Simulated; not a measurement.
**The vacancy V_Mg in LiMgVO4 (Cmcm) at charge −1**

How does the lattice of LiMgVO4 (Cmcm) respond to V_Mg at charge −1, and which states lie at the filling edge? The model is a cell of 56 host atoms with 1 Mg taken out.

Program: an electronic-structure code. Level of theory: plane-wave PAW DFT, PBEsol; relaxation and single points of a defect supercell at fixed charge in a uniform background. Results are calculated unless marked as measured.

## (1) The starting structure

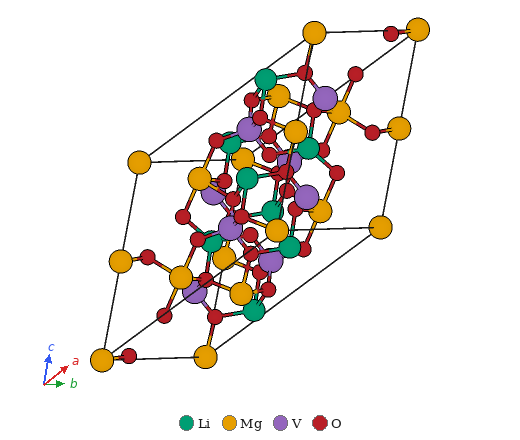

The starting structure, seen slightly off an axis (lithium teal, magnesium orange, vanadium purple, oxygen red). Bonds to atoms that aren't drawn are left out. Some periodic images of atoms are drawn too.

The cell holds 55 atoms: 8 Li, 7 Mg, 8 V and 32 O. Cell: a = 10.594 Å, b = 8.385 Å, c = 10.248 Å, α = 68.5°, β = 47.4°, γ = 64.1°. It derives from LiMgVO4 (space group Cmcm). Nearest the centre at fractional (0.250, 0.750, 0.750): O25 at 2.08 Å, O41 at 2.08 Å, O33 at 2.12 Å, O51 at 2.12 Å, O47 at 2.12 Å, O29 at 2.12 Å, Mg12 at 3.11 Å, Mg9 at 3.11 Å. The cell carries charge −1.

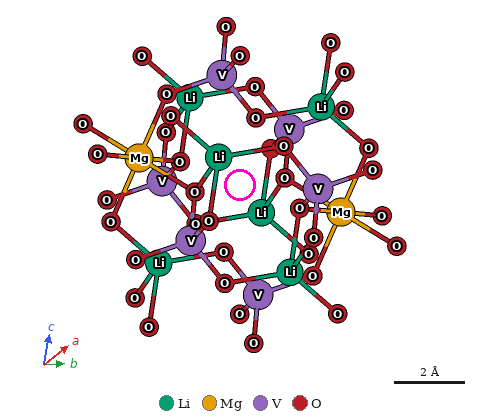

The atoms within 5 Å of the centre. A ring marks the centre wherever it is empty.

The host's dielectric constants go in as inputs: (3.63, 3.69, 3.60) for the electrons alone, (12.15, 8.58, 7.38) with the ions, from a response run on this crystal (DFPT, PBEsol) at that run's own cell.

The cell's shortest repeat is 8.4 Å.

The total moment is held at 1 μB.

## (2) Geometry, PBEsol

Random displacements of about 0.05 Å break the site symmetry at the start, so that the relaxation can reach a distorted minimum if there is one. Forces are taken at one point at (¼, ¼, ¼). The cell holds 1 electron more than the neutral one, with a uniform background that keeps it neutral on the whole. The electron count is odd, so at least one spin is unpaired; this run locks the moment at 1 μB.

qm1_M1.relax/input.yaml

```yaml
crystal:
  lattice:
    - [0.0, 8.5717248, 6.22503206]
    - [5.61714234, 0.0, 6.22503206]
    - [5.61714234, 8.5717248, 0.0]
  atoms:
    - { symbol: Li, position: [0.4561773, 0.2938227, 0.2061773] }
    - { symbol: Li, position: [0.4561773, 0.2938227, 0.7061773] }
    - { symbol: Li, position: [0.9561773, 0.7938227, 0.2061773] }
    - { symbol: Li, position: [0.9561773, 0.7938227, 0.7061773] }
    - { symbol: Li, position: [0.0438227, 0.2061773, 0.2938227] }
    - { symbol: Li, position: [0.0438227, 0.2061773, 0.7938227] }
    - { symbol: Li, position: [0.5438227, 0.7061773, 0.2938227] }
    - { symbol: Li, position: [0.5438227, 0.7061773, 0.7938227] }
    - { symbol: Mg, position: [0.0, 0.5, 0.0] }
    - { symbol: Mg, position: [0.0, 0.5, 0.5] }
    - { symbol: Mg, position: [0.5, 0.0, 0.0] }
    - { symbol: Mg, position: [0.5, 0.0, 0.5] }
    - { symbol: Mg, position: [0.25, 0.75, 0.25] }
    - { symbol: Mg, position: [0.25, 0.75, 0.75] }
    - { symbol: Mg, position: [0.75, 0.25, 0.25] }
    - { symbol: Mg, position: [0.75, 0.25, 0.75] }
    - { symbol: V, position: [0.30234376, 0.44765624, 0.05234376] }
    - { symbol: V, position: [0.30234376, 0.44765624, 0.55234376] }
    - { symbol: V, position: [0.80234376, 0.94765624, 0.05234376] }
    - { symbol: V, position: [0.80234376, 0.94765624, 0.55234376] }
    - { symbol: V, position: [0.19765624, 0.05234376, 0.44765624] }
    - { symbol: V, position: [0.19765624, 0.05234376, 0.94765624] }
    - { symbol: V, position: [0.69765624, 0.55234376, 0.44765624] }
    - { symbol: V, position: [0.69765624, 0.55234376, 0.94765624] }
    - { symbol: O, position: [0.35567399, 0.61446977, 0.38553023] }
    - { symbol: O, position: [0.35567399, 0.61446977, 0.88553023] }
    - { symbol: O, position: [0.85567399, 0.11446977, 0.38553023] }
    - { symbol: O, position: [0.85567399, 0.11446977, 0.88553023] }
    - { symbol: O, position: [0.25754378, 0.99245622, 0.26235582] }
    - { symbol: O, position: [0.25754378, 0.99245622, 0.76235582] }
    - { symbol: O, position: [0.75754378, 0.49245622, 0.26235582] }
    - { symbol: O, position: [0.75754378, 0.49245622, 0.76235582] }
    - { symbol: O, position: [0.24245622, 0.50754378, 0.23764418] }
    - { symbol: O, position: [0.24245622, 0.50754378, 0.73764418] }
    - { symbol: O, position: [0.74245622, 0.00754378, 0.23764418] }
    - { symbol: O, position: [0.74245622, 0.00754378, 0.73764418] }
    - { symbol: O, position: [0.36446977, 0.10567399, 0.39432601] }
    - { symbol: O, position: [0.36446977, 0.10567399, 0.89432601] }
    - { symbol: O, position: [0.86446977, 0.60567399, 0.39432601] }
    - { symbol: O, position: [0.86446977, 0.60567399, 0.89432601] }
    - { symbol: O, position: [0.14432601, 0.88553023, 0.11446977] }
    - { symbol: O, position: [0.14432601, 0.88553023, 0.61446977] }
    - { symbol: O, position: [0.64432601, 0.38553023, 0.11446977] }
    - { symbol: O, position: [0.64432601, 0.38553023, 0.61446977] }
    - { symbol: O, position: [0.48764418, 0.26235582, 0.49245622] }
    - { symbol: O, position: [0.48764418, 0.26235582, 0.99245622] }
    - { symbol: O, position: [0.98764418, 0.76235582, 0.49245622] }
    - { symbol: O, position: [0.98764418, 0.76235582, 0.99245622] }
    - { symbol: O, position: [0.01235582, 0.23764418, 0.00754378] }
    - { symbol: O, position: [0.01235582, 0.23764418, 0.50754378] }
    - { symbol: O, position: [0.51235582, 0.73764418, 0.00754378] }
    - { symbol: O, position: [0.51235582, 0.73764418, 0.50754378] }
    - { symbol: O, position: [0.13553023, 0.39432601, 0.10567399] }
    - { symbol: O, position: [0.13553023, 0.39432601, 0.60567399] }
    - { symbol: O, position: [0.63553023, 0.89432601, 0.10567399] }
    - { symbol: O, position: [0.63553023, 0.89432601, 0.60567399] }
  supercell: [1, 1, 1]
  defects: [{ vacancy: 13 }]
total_charge: -1
basis:
  ecutwfc: 420
  xc_grid: 2
hamiltonian:
  xc: pbesol
kpoints:
  mp_grid: { grid: [1, 1, 1], shift: [0.25, 0.25, 0.25] }
magnetization:
  spin_polarized: true
  initial_magnetization: 1
  spin_locking: { lock_magnetization: hard }
scf:
  occupations: { method: fixed }
  max_iter: 100
output:
  forces: true
  charged_corrections: { epsilon: [3.63, 3.69, 3.6], static_epsilon: [12.15, 8.58, 7.38] }
relax:
  f_tol: 0.02
  max_steps: 80
  random_displacement: { amplitude: 0.05, seed: 6121 }
checkpoint:
  write: "../qm1_M1.relax.run"
  compress: false
  write_wavefunctions: true
  write_every: 100000
```

On the command line:

```sh
$ dft run input.yaml --threads 4 --pin off --max-ram 7536MiB --backend cpu --events-out ev --progress --plain --runs-dir out
```

Numbers of over 12 decimals in the logs are rounded to 6 here.

What it wrote:

```text
[... repeated set-up lines and file paths are left out, and long positions are rounded to six places ...]
Engine: dft, aarch64-unknown-linux-gnu
Pseudopotentials: kind: paw
Pseudopotential: Li, paw, valence charge 3, recommended cutoff 420 eV (normal), Li.paw
Pseudopotential: Mg, paw, valence charge 10, recommended cutoff 420 eV (normal), Mg.paw
Pseudopotential: V, paw, valence charge 13, recommended cutoff 420 eV (normal), V.paw
Pseudopotential: O, paw, valence charge 6, recommended cutoff 420 eV (normal), O.paw
Functional definition: PBEsol
  exchange = pbesol_x
  correlation = pbesol_c
Crystal: 55 atoms, lattice volume = 599.453 Å³
Basis set: ecut = 420 eV, 11639 PW (Γ), exchange–correlation on 144×120×144 points (8 copies of the dense FFT grid, shifted against one another)
Bands: 251, of which v1, the nominal top of the filled ones, is band 196 counted from 1 (195 counted from 0)
Symmetry: 1 space group operations
k-points: 1
Non-local potential: Li, projectors of the file, l = 0: 3, l = 1: 2, l = 2: 1
Non-local potential: Mg, projectors of the file, l = 0: 3, l = 1: 2, l = 2: 1
Non-local potential: V, projectors of the file, l = 0: 3, l = 1: 2, l = 2: 3, l = 3: 1
Non-local potential: O, projectors of the file, l = 0: 2, l = 1: 2, l = 2: 1
PAW form: soft (Blöchl's): semilocal exchange-correlation on the pseudo side does not see the compensation charge
PAW frozen core: Mg, regenerated for the run's functional, and the local potential with it (the file was generated under x = pbe(κ = 0.804, μ = 0.219515), c = pbe(β = 0.066725))
PAW frozen core: V, regenerated for the run's functional, and the local potential with it (the file was generated under x = pbe(κ = 0.804, μ = 0.219515), c = pbe(β = 0.066725))
PAW frozen core: O, regenerated for the run's functional, and the local potential with it (the file was generated under x = pbe(κ = 0.804, μ = 0.219515), c = pbe(β = 0.066725))
PAW one-centre angular grid: Li, 110 points (default); XC on 64 Gauss nodes
PAW one-centre angular grid: Mg, 110 points (default); XC on 64 Gauss nodes
PAW one-centre angular grid: V, 590 points (default); XC on 64 Gauss nodes
PAW one-centre angular grid: O, 110 points (default); XC on 64 Gauss nodes
Initial density: superposition of atomic densities (chi_scale 0.1, normalization cell, long waves kept (reshape's long-wave potential 0.37 eV rms))
Starting moments: Σ|m| = 1 μB on 55 of 55 sites
Initial wavefunctions: pseudopotential atomic-orbital guess
Functional: x = pbesol(κ = 0.804, μ = 0.123457), c = pbesol(β = 0.046)
SCF iter   1: F=—  HF=-56093.328301 eV  |F-HF|=—  |Δ(HF+E_count)|=         —  Δρ=5.31e-2 (↑4.83e-2 ↓5.31e-2)  dr2=8.43e1  dr2_m=2.56e-1  M=1.000 μB ∫|m|=1.042 μB  β_m=0.30  ethr=3.10e-3  ⟨swp⟩=4.0  Hψ=1550  notcnv=0  defer=102
preconditioner: auto → Resta (q_TF=auto, 2.541 Å⁻¹)  ε∞=5.8  [insulator: Δε(μ)=0.093 eV  Ē_g=11.089 eV  n_scr=174 (ndim 8)  ℏωp=24.2 eV  f_vac=0.002  ε∞_Penn≈5.8]
spin=Collinear: Resta preconditioning applied to the charge; magnetization (m = ρ↑ − ρ↓) channel mixes plain (no charge-response kernel on spin).
SCF iter   2: F=—  HF=-56086.223524 eV  |F-HF|=—  |Δ(HF+E_count)|=    7.10e0  Δρ=3.10e-2 (↑3.02e-2 ↓3.10e-2)  dr2=1.89e1  dr2_m=1.38e-1  M=1.000 μB ∫|m|=1.071 μB  β_m=0.29  ethr=3.10e-3  ⟨swp⟩=3.0  Hψ=898  notcnv=0  defer=106
SCF iter   3: F=—  HF=-56084.066568 eV  |F-HF|=—  |Δ(HF+E_count)|=    2.16e0  Δρ=1.85e-2 (↑1.76e-2 ↓1.85e-2)  dr2=6.80e0  dr2_m=4.78e-2  M=1.000 μB ∫|m|=1.095 μB  β_m=0.44  ethr=3.10e-3  ⟨swp⟩=2.0  Hψ=727  notcnv=0  defer=102
SCF iter   4: F=—  HF=-56083.498356 eV  |F-HF|=—  |Δ(HF+E_count)|=   5.68e-1  Δρ=2.06e-2 (↑1.01e-2 ↓2.06e-2)  dr2=5.94e0  dr2_m=3.02e-1  M=1.000 μB ∫|m|=1.242 μB  β_m=0.38  ethr=1.74e-3  ⟨swp⟩=2.5  Hψ=614  notcnv=0  defer=104
SCF iter   5: F=—  HF=-56083.070504 eV  |F-HF|=—  |Δ(HF+E_count)|=   4.28e-1  Δρ=1.27e-2 (↑4.61e-3 ↓1.27e-2)  dr2=1.94e0  dr2_m=1.65e-1  M=1.000 μB ∫|m|=1.242 μB  β_m=0.40  ethr=1.52e-3  ⟨swp⟩=2.0  Hψ=548  notcnv=0  defer=106
SCF iter   6: F=—  HF=-56083.068031 eV  |F-HF|=—  |Δ(HF+E_count)|=   2.47e-3  Δρ=9.31e-3 (↑3.52e-3 ↓9.31e-3)  dr2=1.05e0  dr2_m=7.43e-2  M=1.000 μB ∫|m|=1.254 μB  β_m=0.35  ethr=4.96e-4  ⟨swp⟩=2.0  Hψ=668  notcnv=0  defer=107
SCF iter   7: F=—  HF=-56083.013240 eV  |F-HF|=—  |Δ(HF+E_count)|=   5.48e-2  Δρ=3.37e-3 (↑1.93e-3 ↓3.37e-3)  dr2=1.43e-1  dr2_m=8.46e-3  M=1.000 μB ∫|m|=1.252 μB  β_m=0.39  ethr=2.68e-4  ⟨swp⟩=1.5  Hψ=474  notcnv=0  defer=105
SCF iter   8: F=—  HF=-56083.026912 eV  |F-HF|=—  |Δ(HF+E_count)|=   1.37e-2  Δρ=2.96e-3 (↑1.53e-3 ↓2.96e-3)  dr2=1.11e-1  dr2_m=7.94e-3  M=1.000 μB ∫|m|=1.272 μB  β_m=0.39  ethr=3.65e-5  ⟨swp⟩=2.0  Hψ=601  notcnv=0  defer=107
SCF iter   9: F=—  HF=-56083.028426 eV  |F-HF|=—  |Δ(HF+E_count)|=   1.51e-3  Δρ=9.39e-4 (↑7.37e-4 ↓9.39e-4)  dr2=1.41e-2  dr2_m=6.51e-4  M=1.000 μB ∫|m|=1.278 μB  β_m=0.45  ethr=2.83e-5  ⟨swp⟩=2.0  Hψ=428  notcnv=0  defer=107
SCF iter  10: F=—  HF=-56083.032190 eV  |F-HF|=—  |Δ(HF+E_count)|=   3.76e-3  Δρ=4.05e-4 (↑3.92e-4 ↓4.05e-4)  dr2=3.53e-3  dr2_m=4.16e-5  M=1.000 μB ∫|m|=1.286 μB  β_m=0.48  ethr=3.61e-6  ⟨swp⟩=2.0  Hψ=595  notcnv=0  defer=107
SCF iter  11: F=—  HF=-56083.033916 eV  |F-HF|=—  |Δ(HF+E_count)|=   1.73e-3  Δρ=3.11e-4 (↑2.04e-4 ↓3.11e-4)  dr2=1.21e-3  dr2_m=8.98e-5  M=1.000 μB ∫|m|=1.288 μB  β_m=0.59  ethr=9.03e-7  ⟨swp⟩=2.5  Hψ=780  notcnv=0  defer=107
SCF iter  12: F=—  HF=-56083.034475 eV  |F-HF|=—  |Δ(HF+E_count)|=   5.58e-4  Δρ=1.75e-4 (↑1.56e-4 ↓1.75e-4)  dr2=6.90e-4  dr2_m=1.18e-5  M=1.000 μB ∫|m|=1.290 μB  β_m=0.50  ethr=3.10e-7  ⟨swp⟩=2.0  Hψ=678  notcnv=0  defer=107
SCF iter  13: F=—  HF=-56083.034518 eV  |F-HF|=—  |Δ(HF+E_count)|=   4.30e-5  Δρ=1.11e-4 (↑5.78e-5 ↓1.11e-4)  dr2=1.85e-4  dr2_m=9.22e-6  M=1.000 μB ∫|m|=1.290 μB  β_m=0.46  ethr=1.76e-7  ⟨swp⟩=2.0  Hψ=685  notcnv=0  defer=107
SCF iter  14: F=—  HF=-56083.034531 eV  |F-HF|=—  |Δ(HF+E_count)|=   1.40e-5  Δρ=4.18e-5 (↑3.11e-5 ↓4.18e-5)  dr2=4.46e-5  dr2_m=8.47e-7  M=1.000 μB ∫|m|=1.291 μB  β_m=0.49  ethr=4.72e-8  ⟨swp⟩=2.0  Hψ=563  notcnv=0  defer=107
SCF iter  15: F=—  HF=-56083.034548 eV  |F-HF|=—  |Δ(HF+E_count)|=   1.61e-5  Δρ=3.18e-5 (↑1.97e-5 ↓3.18e-5)  dr2=2.13e-5  dr2_m=5.18e-7  M=1.000 μB ∫|m|=1.291 μB  β_m=0.52  ethr=1.14e-8  ⟨swp⟩=2.0  Hψ=593  notcnv=0  defer=107
SCF iter  16: F=—  HF=-56083.034556 eV  |F-HF|=—  |Δ(HF+E_count)|=   8.60e-6  Δρ=5.49e-5 (↑1.77e-5 ↓5.49e-5)  dr2=3.24e-5  dr2_m=3.31e-6  M=1.000 μB ∫|m|=1.291 μB  β_m=0.44  ethr=5.45e-9  ⟨swp⟩=2.0  Hψ=601  notcnv=0  defer=107
[...]
SCF iter   3: F=—  HF=-56084.919968 eV  |F-HF|=—  |Δ(HF+E_count)|=   2.24e-5  Δρ=1.09e-4 (↑7.73e-5 ↓1.09e-4)  dr2=1.30e-4  dr2_m=6.76e-6  M=1.000 μB ∫|m|=1.287 μB  β_m=0.49  ethr=7.70e-8  ⟨swp⟩=3.0  Hψ=744  notcnv=0  defer=98
SCF iter   4: F=—  HF=-56084.919984 eV  |F-HF|=—  |Δ(HF+E_count)|=   1.63e-5  Δρ=1.05e-4 (↑4.40e-5 ↓1.05e-4)  dr2=1.43e-4  dr2_m=8.61e-6  M=1.000 μB ∫|m|=1.287 μB  β_m=0.39  ethr=3.32e-8  ⟨swp⟩=2.0  Hψ=605  notcnv=0  defer=98
SCF iter   5: F=—  HF=-56084.919959 eV  |F-HF|=—  |Δ(HF+E_count)|=   2.52e-5  Δρ=2.58e-5 (↑1.40e-5 ↓2.58e-5)  dr2=1.06e-5  dr2_m=4.58e-7  M=1.000 μB ∫|m|=1.287 μB  β_m=0.38  ethr=3.32e-8  ⟨swp⟩=2.0  Hψ=537  notcnv=0  defer=98
SCF iter   6: F=—  HF=-56084.920778 eV  |F-HF|=—  |Δ(HF+E_count)|=   8.19e-4  Δρ=1.27e-5 (↑1.01e-5 ↓1.27e-5)  dr2=2.27e-6  dr2_m=6.87e-8  M=1.000 μB ∫|m|=1.287 μB  β_m=0.53  ethr=2.70e-9  ⟨swp⟩=2.0  Hψ=484  notcnv=0  defer=98
SCF iter   7: F=—  HF=-56084.920778 eV  |F-HF|=—  |Δ(HF+E_count)|=   3.59e-7  Δρ=6.95e-6 (↑6.35e-6 ↓6.95e-6)  dr2=1.08e-6  dr2_m=4.75e-9  M=1.000 μB ∫|m|=1.287 μB  β_m=0.47  ethr=5.81e-10  ⟨swp⟩=2.0  Hψ=597  notcnv=0  defer=98
iter 8 did not close the SCF: its close was put off for a magnetic moment that had not settled (scf_convergence_deferred on its scf_iter line)
SCF iter   8: F=-56084.920778 eV  HF=-56084.920778 eV  |F-HF|=2.65e-8  |Δ(HF+E_count)|=   1.62e-8  Δρ=2.34e-6 (↑2.03e-6 ↓2.34e-6)  dr2=9.38e-8  dr2_m=3.82e-9  M=1.000 μB ∫|m|=1.287 μB  β_m=0.57  ethr=2.56e-11  ⟨swp⟩=3.0  Hψ=1540  notcnv=0
iter 9 did not close the SCF: its close was put off for a magnetic moment that had not settled (scf_convergence_deferred on its scf_iter line)
SCF iter   9: F=-56084.920778 eV  HF=-56084.920778 eV  |F-HF|=3.68e-8  |Δ(HF+E_count)|=   4.63e-8  Δρ=1.75e-6 (↑1.60e-6 ↓1.75e-6)  dr2=6.83e-8  dr2_m=1.27e-9  M=1.000 μB ∫|m|=1.287 μB  β_m=0.53  ethr=2.40e-11  ⟨swp⟩=1.5  Hψ=1236  notcnv=0
iter 10 did not close the SCF: its close was put off for a magnetic moment that had not settled (scf_convergence_deferred on its scf_iter line)
SCF iter  10: F=-56084.920778 eV  HF=-56084.920778 eV  |F-HF|=4.47e-9  |Δ(HF+E_count)|=   3.09e-9  Δρ=9.80e-7 (↑7.30e-7 ↓9.80e-7)  dr2=1.70e-8  dr2_m=5.61e-10  M=1.000 μB ∫|m|=1.287 μB  β_m=0.53  ethr=1.75e-11  ⟨swp⟩=1.5  Hψ=1176  notcnv=0
SCF iter  11: F=-56084.920778 eV  HF=-56084.920778 eV  |F-HF|=1.39e-9  |Δ(HF+E_count)|=   4.42e-9  Δρ=4.05e-7 (↑3.71e-7 ↓4.05e-7)  dr2=3.74e-9  dr2_m=4.72e-11  M=1.000 μB ∫|m|=1.287 μB  ethr=4.34e-12  ⟨swp⟩=1.0  Hψ=1105  notcnv=0
SCF 7 converged in 11 iterations: F = -56084.920778 eV  dr2 = 3.74e-9
relax step   7: F+E_penalty+E_count = -56084.92077836 eV  Δ(F+E_penalty+E_count) = -2.227e-4 eV  max|allowed force component| = 1.266e-2 eV/Å  Δτ_max = 0.0082 Å  (11 SCF iters, accepted)
NSCF: frozen V_eff on 1 k-points
the band table was solved once a step of the walk had ended and its energy, with any forces and stress, was formed, with the checks that follow a solve (2093 applications of the Hamiltonian). They found nothing against the state; [...]
SCF converged after 11 iterations
Stability checked in part: among states of this total moment the steps that led to this state did not find it unstable. No probe was made; neither looks for a lower state of another moment (fixed_total_moment; see scf.lower_state_search)
Magnetization: 1.0000 μB (196.0000 up, 195.0000 down)
Absolute magnetization: 1.2882 μB (∫|ρ↑−ρ↓|, with the PAW one-centre terms)
Spin contamination: 0.0037 ħ² per cell (⟨S²⟩ above its minimum at these occupations)
Per-site moments (μB) at R_I (Å): [(-0.000127879, 0.786688), (-0.000244797, 0.794951), (-0.000247007, 0.793335), [... 52 left out ...]
Free energy (F): -56084.920778 eV
Harris-Foulkes:  -56084.920778 eV  (|F-HF|=1.39e-9)
Internal energy: -56084.920778 eV  (E = F + TS)
E sigma→0 (E₀):  -56084.920778 eV
Fermi energy:    4.850708 (↑ 4.831611, ↓ 4.850708) eV
--- Per-component energies (eV) ---
  E_band       = -5638.703032
  E_kinetic    = 9025.629995
  E_local      = -35946.513287  (includes V_loc(G=0)·N_el)
  E_nonlocal   = 1562.574489
  E_hartree    = 13693.675117
  E_xc         = -3667.782808
  E_vxc        = -4700.007512  (∫ρ·V_xc dr)
  E_paw        = -15671.123623  (= ΣΔE_a)
  E_vpaw       = -2967.817922  (= ΣTr[D̂ρ^β])
  E_aug_tail   = 0.080935  (compensation charges beyond the density's cutoff)
  E_ewald      = -25084.200278
  E_core_change = 2.738682  (= ΣΔE_core)
  E_smearing   = -0.000000  (= −TS)
  E_closure    = -0.000000  (closes the sum)
  E_deformation_potential = -15.270058  (in the stress; not in F)
  Σ components = -56084.920778   (vs F -56084.920778, Δ=0.00e0)
--- Forces (eV/Å), atoms counted from 1 ---
  atom   1  Li    -0.00031334    -0.00032625     0.00112452
  atom   2  Li    -0.00378593     0.00227296    -0.00742518
  [... 1 atom left out ...]
  atom   4  Li     0.00002357     0.00215477    -0.00265102
  [... 3 atoms left out ...]
  atom   8  Li     0.00087380    -0.00211567     0.00271117
  atom   9  Mg    -0.00637300    -0.00794265    -0.00820487
  [... 2 atoms left out ...]
  atom  12  Mg     0.00613704     0.00666674     0.00917131
  [... 12 atoms left out ...]
  atom  25  O     -0.00095545     0.00138613     0.00271961
  [... 3 atoms left out ...]
  atom  29  O      0.00018986    -0.00358957     0.00004794
  [... 3 atoms left out ...]
  atom  33  O      0.00026737     0.00302421     0.00027915
  [... 7 atoms left out ...]
  atom  41  O     -0.00118142    -0.00280944    -0.00159516
  [... 5 atoms left out ...]
  atom  47  O      0.00043750     0.00128508     0.00154210
  [... 3 atoms left out ...]
  atom  51  O     -0.00104690    -0.00182908    -0.00043832
  [... 4 atoms left out ...]
  max |Σ_I F_I| component: 4.76e-6 eV/Å
--- Charged-cell corrections in eV (Makov–Payne, q = -1.000 e, ε = [12.150, 8.580, 7.380]) ---
  F (periodic)     = -56084.920778  (uncorrected; the corrections below are reported, never added to it)
  E_corr1          = +0.266744  (monopole, q²α_M/2ε̄L, of the cell on which ε is isotropic)
  F Makov-Payne    = -56084.654034  (F + E_corr1; no measured alignment; for a localised charge, not one spread in a band: unchecked)
  no potential alignment in this run, which stands beside a crystal: run the host's input off dft write-host-input, and read the two finished runs by dft place-levels (neither reads a slab, a wire or a sheet, whose cell leaves a vacuum)
--- Band table (eV) ---
  k-point 0 ↑: bands = ["-67.2102", "-67.1992", "-67.0949", "-67.0664", [... 243 left out ...] "14.7792", "14.9206", "14.9818", "15.2347"]
  k-point 0 ↓: bands = ["-67.2105", "-67.1994", "-67.0948", "-67.0665", [... 243 left out ...] "14.7953", "14.9270", "15.0026", "15.2479"]
--- Relaxed structure (7 steps of the walk, 7 accepted, 0 SCFs on fresh bases) ---
  F+E_penalty+E_count = -56084.92077836 eV   max|allowed force component| = 1.266e-2 eV/Å
  atoms:
    - { symbol: Li, position: [0.456601, 0.288082, 0.211801] }
    - { symbol: Li, position: [0.452376, 0.299803, 0.707231] }
    [... 1 atom left out ...]
    - { symbol: Li, position: [0.955814, 0.789708, 0.708997] }
    [... 3 atoms left out ...]
    - { symbol: Li, position: [0.545213, 0.710193, 0.790754] }
    - { symbol: Mg, position: [0.007399, 0.503313, -0.003483] }
    [... 2 atoms left out ...]
    - { symbol: Mg, position: [0.493490, -0.003328, 0.503388] }
    [... 12 atoms left out ...]
    - { symbol: O, position: [0.368707, 0.607599, 0.890947] }
    [... 3 atoms left out ...]
    - { symbol: O, position: [0.261398, 1.015929, 0.759366] }
    [... 3 atoms left out ...]
    - { symbol: O, position: [0.239479, 0.484077, 0.740516] }
    [... 7 atoms left out ...]
    - { symbol: O, position: [0.132077, 0.892569, 0.608993] }
    [... 5 atoms left out ...]
    - { symbol: O, position: [0.964283, 0.759174, 1.016109] }
    [... 3 atoms left out ...]
    - { symbol: O, position: [0.536566, 0.740833, 0.483787] }
    [... 4 atoms left out ...]
```

Elapsed: 2.4 min, on 4 threads of Arm Neoverse V1, shared host; peak memory 2 GiB.

(Part 1 of 2 ends here.)

[Logs are printed without paths, hosts, clocks, repeated set-up lines and the standing remarks that a program may print on its own settings, such as how far it seeks lower states.]

[Hosts, paths, dates, database ids (printed as entryN), source tags and the programs' standing remarks are cut or masked in the printed files.]

[A defect's name tells the site on which it was built; relaxed atoms can leave that site.]

[For some hosts the program warned that the k-mesh of the response run may be too coarse for force constants and the static dielectric constant; such warnings are not shown here.]
